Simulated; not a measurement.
# VAg3O4 (I-42m): the gap up the ladder of methods

Aim: the gap of VAg3O4 (I-42m) at several levels of theory on one structure, with the time that each takes.

Method: density functionals, hybrids and G0W0, plane waves, PAW.

In doubt: the elements are of a kind flagged for part-filled d or f shells, though by formal charges that shell is empty here, so the flag may not apply.

**1. Set-up**

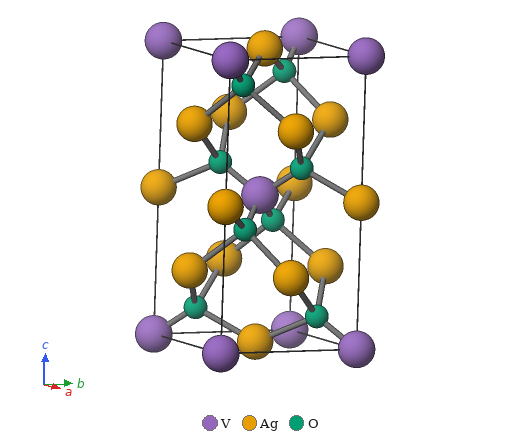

The cell as given, slightly off an axis (vanadium purple, silver orange, oxygen teal). This picture shows the conventional cell, with its axes. Bonds to atoms that aren't drawn are left out. Some periodic images of atoms are drawn too.

Geometry: measured cell, ions relaxed with LDA. The runs that relaxed it are not among those shown.

The logs state that the PAW files were generated under PBE.

**2. LDA on the 6×6×6 mesh**

Levels along a band path and on the mesh show where this functional puts the band edges.

This step: DFT, LDA, plane waves, PAW; PAW set soft_1.

File input.yaml:

```yaml
crystal:
  lattice:
    - [-2.48975, 2.48975, 4.86355]
    - [2.48975, -2.48975, 4.86355]
    - [2.48975, 2.48975, -4.86355]
  atoms:
    - { symbol: V, position: [0.0, 0.0, 0.0] }
    - { symbol: Ag, position: [0.5, 0.5, 0.0] }
    - { symbol: Ag, position: [0.25, 0.75, 0.5] }
    - { symbol: Ag, position: [0.75, 0.25, 0.5] }
    - { symbol: O, position: [0.0992531875, 0.6972164769, 0.0] }
    - { symbol: O, position: [0.3027835231, 0.3027835231, 0.4020367107] }
    - { symbol: O, position: [0.6972164769, 0.0992531875, 0.0] }
    - { symbol: O, position: [0.9007468125, 0.9007468125, 0.5979632893] }
kpoints:
  mp_grid: { grid: [6, 6, 6] }
  band_path:
    path:
      - [[0.0, 0.0, 0.0], [0.0, 0.0, 0.5], [0.25, 0.25, 0.25], [0.0, 0.5, 0.0], [0.0, 0.0, 0.0], [0.5, 0.5, -0.5], [0.3155156, 0.6844844, -0.3155156]]
      - [[-0.3155156, 0.3155156, 0.3155156], [0.0, 0.0, 0.0]]
      - [[0.0, 0.0, 0.5], [-0.1310312, 0.1310312, 0.5]]
      - [[0.5, 0.5, -0.1310312], [0.5, 0.5, -0.5]]
    npoints: 10
hamiltonian:
  xc: lda
  pseudopotentials: { kind: paw, paw: { folder: soft_1 }, xc_functional: pbe }
scf:
  occupations: { method: fermi_dirac, width: 0.02 }
  n_extra_bands: 6
output:
  eigenvalues: true
  write_density: true
  write_potential: true
  elf: true
  volumetric_format: npy
```

On the command line:

```
dft run input.yaml --threads 4 --pin off --max-ram 138240MiB --backend cuda --events-out ev --progress --plain --runs-dir out --devices 1 --max-vram 26GiB
```

Numbers of over 12 decimals in the logs are rounded to 6 here.

Output:

```text
scf.n_extra_bands = 6 over 47 filled bands (N_el = 94.0): the run solves 53 bands
GPUs: using 1 of 1 available (devices: 1).
Engine: dft, x86_64-unknown-linux-gnu
Pseudopotentials: kind: paw
Pseudopotential: V, paw, valence charge 13, recommended cutoff 420 eV (normal), soft_1/V.paw
Pseudopotential: Ag, paw, valence charge 19, recommended cutoff 420 eV (normal), soft_1/Ag.paw
Pseudopotential: O, paw, valence charge 6, recommended cutoff 420 eV (normal), soft_1/O.paw
Functional definition: SPW92
  exchange = slater_x
  correlation = pw_c
device memory: the entry about to start is reckoned to put 3.2 GiB on a device that reports 54.6 GiB free (of which the cap on the GPU budget leaves the run 26.0 GiB)
GPU FFT provider: cuFFT
GPU libraries: cuBLAS 13.8.2, cuFFT 12.4.0, cuSOLVER 12.3.4
Crystal: 8 atoms, lattice volume = 120.594 Å³
Basis set: ecut = 420 eV, 2373 PW (Γ)
Bands: 53, of which v1, the nominal top of the filled ones, is band 47 counted from 1 (46 counted from 0)
Symmetry: 8 space group operations
Space group: I-42m (ITA 121), of the structure as read, at distance tolerance 4.9e-5 Å
k-points: 30 of 216 (time reversal used)
Non-local potential: V, projectors of the file, l = 0: 3, l = 1: 2, l = 2: 3, l = 3: 1
Non-local potential: Ag, projectors of the file, l = 0: 3, l = 1: 2, l = 2: 2, l = 3: 1
Non-local potential: O, projectors of the file, l = 0: 2, l = 1: 2, l = 2: 1
PAW form: soft (Blöchl's): semilocal exchange-correlation on the pseudo side does not see the compensation charge
PAW frozen core: V, regenerated for the run's functional, and the local potential with it (the file was generated under x = pbe(κ = 0.804, μ = 0.219515), c = pbe(β = 0.066725))
PAW frozen core: Ag, regenerated for the run's functional, and the local potential with it (the file was generated under x = pbe(κ = 0.804, μ = 0.219515), c = pbe(β = 0.066725))
PAW frozen core: O, regenerated for the run's functional, and the local potential with it (the file was generated under x = pbe(κ = 0.804, μ = 0.219515), c = pbe(β = 0.066725))
PAW one-centre angular grid: V, 590 points (default); XC on 64 Gauss nodes
PAW one-centre angular grid: Ag, 590 points (default); XC on 64 Gauss nodes
PAW one-centre angular grid: O, 110 points (default); XC on 64 Gauss nodes
Initial density: superposition of atomic densities (chi_scale 0.1, normalization cell, long waves kept (reshape's long-wave potential 0.05 eV rms))
Initial wavefunctions: pseudopotential atomic-orbital guess
GPU buffer pool allocated for 91125 grid points (all kernels)
GPU transforms: local potential and band sums: pruned to the plane-wave sphere, on 45×45×45
Functional: x = slater, c = lda
SCF iter   1: F=—  HF=-27454.819763 eV  |F-HF|=—  |Δ(HF+E_count)|=         —  Δρ=6.59e-2  dr2=4.19e0  ethr=3.10e-3  ⟨swp⟩=5.1  Hψ=4891  notcnv=0
preconditioner: auto → Resta (q_TF=auto, 2.617 Å⁻¹)  ε∞=12.0  [insulator: Δε(μ)=0.819 eV  Ē_g=8.026 eV  σ=0.020 eV  W_gap=1.00  n_scr=36 (ndim 8)  ℏωp=26.6 eV  f_vac=0.017  D(μ)=0.00/eV (n_scr^D=0)  ε∞_Penn≈12.0]
SCF iter   2: F=—  HF=-27453.948154 eV  |F-HF|=—  |Δ(HF+E_count)|=   8.72e-1  Δρ=2.86e-2  dr2=8.50e-1  ethr=3.10e-3  ⟨swp⟩=2.0  Hψ=2717  notcnv=0  defer=30
SCF iter   3: F=—  HF=-27453.934719 eV  |F-HF|=—  |Δ(HF+E_count)|=   1.34e-2  Δρ=2.13e-2  dr2=6.04e-1  ethr=9.05e-4  ⟨swp⟩=3.0  Hψ=3106  notcnv=0  defer=30
SCF iter   4: F=—  HF=-27453.892583 eV  |F-HF|=—  |Δ(HF+E_count)|=   4.21e-2  Δρ=8.82e-3  dr2=8.05e-2  ethr=6.43e-4  ⟨swp⟩=2.7  Hψ=2600  notcnv=0  defer=29
SCF iter   5: F=—  HF=-27453.887215 eV  |F-HF|=—  |Δ(HF+E_count)|=   5.37e-3  Δρ=2.26e-3  dr2=7.74e-3  ethr=8.56e-5  ⟨swp⟩=2.1  Hψ=2518  notcnv=0  defer=30
SCF iter   6: F=—  HF=-27453.888177 eV  |F-HF|=—  |Δ(HF+E_count)|=   9.62e-4  Δρ=8.52e-4  dr2=9.63e-4  ethr=8.24e-6  ⟨swp⟩=2.1  Hψ=2203  notcnv=0  defer=30
SCF iter   7: F=—  HF=-27453.888861 eV  |F-HF|=—  |Δ(HF+E_count)|=   6.84e-4  Δρ=1.89e-4  dr2=5.48e-5  ethr=1.02e-6  ⟨swp⟩=2.0  Hψ=2554  notcnv=0  defer=30
SCF iter   8: F=—  HF=-27453.888670 eV  |F-HF|=—  |Δ(HF+E_count)|=   1.91e-4  Δρ=1.13e-4  dr2=1.94e-5  ethr=5.83e-8  ⟨swp⟩=2.0  Hψ=2364  notcnv=0  defer=29
SCF iter   9: F=—  HF=-27453.888668 eV  |F-HF|=—  |Δ(HF+E_count)|=   1.91e-6  Δρ=3.20e-5  dr2=1.38e-6  ethr=2.06e-8  ⟨swp⟩=2.0  Hψ=2328  notcnv=0  defer=29
SCF iter  10: F=—  HF=-27453.888668 eV  |F-HF|=—  |Δ(HF+E_count)|=   1.68e-7  Δρ=2.25e-5  dr2=8.71e-7  ethr=1.47e-9  ⟨swp⟩=2.0  Hψ=2850  notcnv=0  defer=29
SCF iter  11: F=-27453.888668 eV  HF=-27453.888668 eV  |F-HF|=3.74e-8  |Δ(HF+E_count)|=   9.23e-8  Δρ=6.50e-6  dr2=5.79e-8  ethr=1.06e-10  ⟨swp⟩=6.0  Hψ=4665  notcnv=0
SCF 1 converged in 11 iterations: F = -27453.888668 eV  dr2 = 5.79e-8
[...]
device memory: the entry about to start is reckoned to put 8.2 GiB on a device that reports 54.6 GiB free (of which the cap on the GPU budget leaves the run 26.0 GiB)
NSCF: frozen V_eff on 94 k-points, pencils in batches of 32, up to order 236
SCF converged after 11 iterations
Free energy (F): -27453.888668 eV
Harris-Foulkes:  -27453.888668 eV  (|F-HF|=3.74e-8)
Internal energy: -27453.888667 eV  (E = F + TS)
E sigma→0 (E₀):  -27453.888667 eV
Entropy (-TS):   -0.000000 eV (-0.000 meV/atom)
Fermi energy:    8.848149 eV
--- Per-component energies (eV) ---
  E_band       = -1327.487465
  E_kinetic    = 2360.668293
  E_local      = -10881.626947  (includes V_loc(G=0)·N_el)
  E_nonlocal   = 424.035325
  E_hartree    = 4882.718022
  E_xc         = -859.783242
  E_vxc        = -1097.133399  (∫ρ·V_xc dr)
  E_paw        = -13154.099504  (= ΣΔE_a)
  E_vpaw       = -1898.886794  (= ΣTr[D̂ρ^β])
  E_aug_tail   = 0.005383  (compensation charges beyond the density's cutoff)
  E_ewald      = -10228.714258
  E_core_change = 2.908260  (= ΣΔE_core)
  E_smearing   = -0.000000  (= −TS)
  E_closure    = -0.000000  (closes the sum)
  Σ components = -27453.888668   (vs F -27453.888668, Δ=0.00e0)
--- Band table (eV; the first three rows and the last of 30) ---
  k-point 0: bands = [... 43 lower, 7.4501, 7.7935, 7.7935, 8.4023, 9.0289, 10.6823, 11.1688, 12.6643, ... 2 higher]
  k-point 1: bands = [... 43 lower, 7.7671, 7.8219, 7.9336, 8.4425, 9.4992, 10.8797, 11.1827, 12.4806, ... 2 higher]
  k-point 2: bands = [... 43 lower, 7.8528, 8.0673, 8.0929, 8.2931, 10.5382, 11.3151, 11.3241, 12.5501, ... 2 higher]
  k-point 29: bands = [... 43 lower, 7.6056, 8.0953, 8.3253, 8.3253, 10.4805, 10.6843, 10.7023, 12.2014, ... 2 higher]
```

The job ended after 5.6 s (1 × NVIDIA H100 80GB HBM3 (shared by 3 runs) with 4 threads of AMD EPYC 7R13 (Zen 3), shared host; peak memory 1 GiB).

The column dr2 measures how far the density is from self-consistency, as an energy; F and HF (Harris–Foulkes) agree once it is small.

This step gave:

| Property | Result |
| --- | --- |
| filled bands | 47 |
| gap | 0.3808 eV |
| valence top at | k = (-0.221, 0.221, 0.221) |
| conduction bottom at | Γ |
| least direct gap | 0.6266 eV |

Over mesh and path the gap is 0.381 eV, from k = (-0.221, 0.221, 0.221) to k = Γ. The least direct gap found is 0.627 eV, at k = Γ.

**3. LDA+SOC on the 6×6×6 mesh**

This run has two-component orbitals with spin-orbit coupling.

This step: DFT, LDA with spin-orbit coupling, plane waves, PAW; PAW set soft_1.

input.yaml, the sections that differ from step 2:

```yaml
kpoints:
  mp_grid: { grid: [6, 6, 6] }
  band_path:
    path:
      - [0.0, 0.0, 0.0]
      - [0.0, 0.0, 0.5]
      - [0.25, 0.25, 0.25]
      - [0.0, 0.5, 0.0]
      - [0.5, 0.5, -0.5]
      - [0.3155156, 0.6844844, -0.3155156]
      - [-0.3155156, 0.3155156, 0.3155156]
      - [-0.1310312, 0.1310312, 0.5]
      - [-0.22086092, 0.22086092, 0.22086092]
    npoints: 1
hamiltonian:
  xc: lda
  pseudopotentials: { kind: paw_fr, paw: { folder: soft_1 }, xc_functional: pbe }
scf:
  occupations: { method: fermi_dirac, width: 0.02 }
  n_extra_bands: 12
magnetization:
  noncollinear: true
  spin_orbit: true
# crystal, output: as in step 2
```

Output:

```text
[...]
GPUs: using 1 of 1 available (devices: 1).
[...]
non-collinear run that drives no moment, with spin-orbit: no starting moment large enough to seed its density (crystal.atoms[].spin), no starting occupations that ask for one, no magnetisation constraint and no magnetic field, so the semilocal B_xc is pinned to zero
[...]
GPU FFT provider: cuFFT
GPU libraries: cuBLAS 13.8.2, cuFFT 12.4.0, cuSOLVER 12.3.4
Crystal: 8 atoms, lattice volume = 120.594 Å³
Basis set: ecut = 420 eV, 2373 PW (Γ)
Bands: 106, of which v1, the nominal top of the filled ones, is band 94 counted from 1 (93 counted from 0)
Symmetry: 8 space group operations + 8 with time reversal
[...]
k-points: 30 of 216 (time reversal used)
Projection manifold: j_resolved (fully-relativistic pseudo-atomic orbitals)
[...]
GPU buffer pool allocated for 91125 grid points (all kernels)
[...]
site 3: m = (+0.0000, +0.0000, +0.0000) μB, |m| = 0.0000 μB  (R = 0.95 Å)
  site 4: m = (+0.0000, +0.0000, +0.0000) μB, |m| = 0.0000 μB  (R = 0.71 Å)
  site 5: m = (+0.0000, +0.0000, +0.0000) μB, |m| = 0.0000 μB  (R = 0.71 Å)
  site 6: m = (+0.0000, +0.0000, +0.0000) μB, |m| = 0.0000 μB  (R = 0.71 Å)
  site 7: m = (+0.0000, +0.0000, +0.0000) μB, |m| = 0.0000 μB  (R = 0.71 Å)
Free energy (F): -27460.785909 eV
[...]
Internal energy: -27460.785908 eV  (E = F + TS)
E sigma→0 (E₀):  -27460.785908 eV
Entropy (-TS):   -0.000001 eV (-0.000 meV/atom)
Fermi energy:    8.865015 eV
[...]
--- Band table (eV; the first three rows and the last of 30) ---
  k-point 0: bands = [... 90 lower, 7.8895, 7.8895, 8.4389, 8.4389, 9.0314, 9.0314, 10.6872, 10.6872, ... 8 higher]
  k-point 1: bands = [... 90 lower, 7.9853, 8.0155, 8.4430, 8.5060, 9.4982, 9.5061, 10.8831, 10.8854, ... 8 higher]
  k-point 2: bands = [... 90 lower, 8.0808, 8.1758, 8.3255, 8.3632, 10.5348, 10.5468, 11.3144, 11.3192, ... 8 higher]
  k-point 29: bands = [... 90 lower, 8.2861, 8.2861, 8.4131, 8.4131, 10.4863, 10.4863, 10.6847, 10.6847, ... 8 higher]
[key lines of the parts left out:]
SCF converged after 11 iterations
Magnetization: |M| = 0.0000 μB,  M = (+0.0000, +0.0000, +0.0000) μB
```

Wall time 8.3 s (1 × NVIDIA H100 80GB HBM3 (shared by 3 runs) with 4 threads); peak memory 1.3 GiB.

This step gave:

| Item | Value |
| --- | --- |
| gap | 0.3491 eV |
| valence top at | k = (-0.221, 0.221, 0.221) |
| conduction bottom at | Γ |
| least direct gap | 0.5925 eV |

Over mesh and listed points the gap is 0.349 eV, from k = (-0.221, 0.221, 0.221) to k = Γ. The least direct gap found is 0.593 eV, at k = Γ. LDA+SOC against LDA: 0.349 − 0.381 = −0.032 eV, with the same mesh, set of files (read in its fully relativistic form for the spin-orbit run) and cutoff, and both edges at the same k points. The spin-orbit run sees mesh and listed points alone, so its gap is an upper bound: the coupling can move an edge off these points, the more so as this crystal has no centre of inversion, and the change over the zone, its sign included where it is small, is not known.

**4. HSE06 on the 4×4×4 mesh**

HSE06 mixes in a quarter of exact exchange at short range.

This step: DFT, HSE06, plane waves, PAW; PAW set soft_1.

input.yaml, as its differences from that of step 3:

```diff
@@ -15,3 +15,3 @@
 kpoints:
-  mp_grid: { grid: [6, 6, 6] }
+  mp_grid: { grid: [4, 4, 4] }
   band_path:
@@ -29,10 +29,7 @@
 hamiltonian:
-  xc: lda
-  pseudopotentials: { kind: paw_fr, paw: { folder: soft_1 }, xc_functional: pbe }
+  xc: hse06
+  pseudopotentials: { kind: paw, paw: { folder: soft_1 } }
 scf:
-  occupations: { method: fermi_dirac, width: 0.02 }
-  n_extra_bands: 12
-magnetization:
-  noncollinear: true
-  spin_orbit: true
+  occupations: { method: fixed }
+  n_extra_bands: 6
 output:
```

Output:

```text
[...]
GPUs: using 1 of 1 available (devices: 1).
[...]
davidson cushion auto → on  (no smearing: the cushion is to keep the highest requested band from converging to the state above it; pin scf.eigensolver.cushion to override)
[...]
GPU FFT provider: cuFFT
GPU libraries: cuBLAS 13.8.2, cuFFT 12.4.0, cuSOLVER 12.3.4
Crystal: 8 atoms, lattice volume = 120.594 Å³
Basis set: ecut = 420 eV, 2373 PW (Γ)
[...]
Fermi energy:    7.986433 eV
[...]
--- Band table (eV; the first three rows and the last of 13) ---
  k-point 0: bands = [... 43 lower, 6.5916, 7.0594, 7.0594, 7.6689, 10.0025, 11.5768, 12.0309, 13.5142, ... 2 higher]
  k-point 1: bands = [... 43 lower, 7.0706, 7.2847, 7.3991, 7.6510, 10.9764, 11.9467, 12.0922, 13.3419, ... 2 higher]
  k-point 2: bands = [... 43 lower, 6.8915, 6.9513, 7.4097, 7.8259, 11.8708, 12.3083, 13.0102, 13.1949, ... 2 higher]
  k-point 12: bands = [... 43 lower, 6.8355, 7.3406, 7.6289, 7.6289, 11.3721, 11.5743, 11.7093, 13.2674, ... 2 higher]
[key lines of the parts left out:]
Free energy (F): -27960.323588 eV
```

The job ended after 29 s (1 × NVIDIA H100 80GB HBM3 (shared by 3 runs) with 4 threads; peak memory 1.5 GiB; 53 s of CPU time).

Numbers from this step:

- gap: 2.015 eV
- valence top at: k = (-0.221, 0.221, 0.221)
- conduction bottom at: Γ
- least direct gap: 2.334 eV
- exact-exchange fraction: 0.25

Over mesh and listed points the gap is 2.015 eV, from k = (-0.221, 0.221, 0.221) to k = Γ. The least direct gap found is 2.334 eV, at k = Γ. HSE06 against LDA: 2.015 − 0.381 = +1.634 eV. The runs also differ in mesh (6×6×6 and 4×4×4), so how much of this comes from the functional alone is not known.

**5. HSE06+SOC on the 4×4×4 mesh**

This step: DFT, HSE06 with spin-orbit coupling, plane waves, PAW; PAW set soft_1.

input.yaml, as its differences from that of step 4:

```diff
@@ -30,11 +30,10 @@
   xc: hse06
-  pseudopotentials: { kind: paw, paw: { folder: soft_1 } }
+  pseudopotentials: { kind: paw_fr, paw: { folder: soft_1 } }
 scf:
-  occupations: { method: fixed }
-  n_extra_bands: 6
+  occupations: { method: fermi_dirac, width: 0.02 }
+  n_extra_bands: 12
+magnetization:
+  noncollinear: true
+  spin_orbit: true
 output:
   eigenvalues: true
-  write_density: true
-  write_potential: true
-  elf: true
-  volumetric_format: npy
```

Output:

```text
[...]
GPUs: using 1 of 1 available (devices: 1).
[...]
GPU FFT provider: cuFFT
GPU libraries: cuBLAS 13.8.2, cuFFT 12.4.0, cuSOLVER 12.3.4
Crystal: 8 atoms, lattice volume = 120.594 Å³
Basis set: ecut = 420 eV, 2373 PW (Γ)
Bands: 106, of which v1, the nominal top of the filled ones, is band 94 counted from 1 (93 counted from 0)
Symmetry: 8 space group operations + 8 with time reversal
[...]
--- Band table (eV; the first three rows and the last of 13) ---
  k-point 0: bands = [... 90 lower, 7.1545, 7.1545, 7.7063, 7.7063, 10.0038, 10.0038, 11.5797, 11.5797, ... 8 higher]
  k-point 1: bands = [... 90 lower, 7.4266, 7.4838, 7.6552, 7.7192, 10.9739, 10.9818, 11.9475, 11.9505, ... 8 higher]
  k-point 2: bands = [... 90 lower, 7.4264, 7.4264, 7.8556, 7.8556, 11.8716, 11.8716, 12.3110, 12.3110, ... 8 higher]
  k-point 12: bands = [... 90 lower, 7.5897, 7.5897, 7.7171, 7.7171, 11.3757, 11.3757, 11.5761, 11.5761, ... 8 higher]
[key lines of the parts left out:]
Magnetization: |M| = 0.0000 μB,  M = (+0.0000, +0.0000, +0.0000) μB
Free energy (F): -27957.323325 eV
Fermi energy:    9.024926 eV
```

Run time: 93 s. Hardware: 1 × NVIDIA H100 80GB HBM3 (shared by 3 runs) with 4 threads; peak memory 2.9 GiB; 4.8 min of CPU time.

Numbers from this step:

```yaml
gap: 1.975 eV
valence_top_at: k = (0.250, -0.250, 0.250)
conduction_bottom_at: Γ
least_direct_gap: 2.297 eV
exact_exchange_fraction: 0.25
```

Over mesh and listed points the gap is 1.975 eV, from k = (0.250, -0.250, 0.250) to k = Γ. The least direct gap found is 2.297 eV, at k = Γ. HSE06+SOC against HSE06: 1.975 − 2.015 = −0.040 eV. Mesh, set of files and cutoff are the same, but the valence top lies at another k point, so this need not be the shift of one pair of states. The spin-orbit run sees mesh and listed points alone, so its gap is an upper bound: the coupling can move an edge off these points, the more so as this crystal has no centre of inversion, and the change over the zone, its sign included where it is small, is not known.

[end of part 1 of 2]

[Paths, hosts, dates, memory and timing lines, banners, echoed tables and standing remarks are left out of the program output.]

[Logs are printed without paths, hosts, clocks, repeated set-up lines and the standing remarks that a program may print on its own settings, such as how far it seeks lower states.]

[Runs of the session that timed out or met a known fault of the program may be left out.]

[Cells called generated may have been cut or substituted from an entry of the Crystallography Open Database or the Materials Project.]

[Hosts, paths, dates, database ids (printed as entryN), source tags and the programs' standing remarks are cut or masked in the printed files.]

[Where an RPA ε∞ is given, it is that of the G0W0 mesh and is not shown converged in it. Names of k-points follow the symmetry that the program found, which can be lower than the space group named. Band edges on a path are those of the sampled points; other points can move an edge, and change direct to indirect where valleys lie close.]

[Hybrid gaps are those of their k-mesh and are not shown converged in it.]
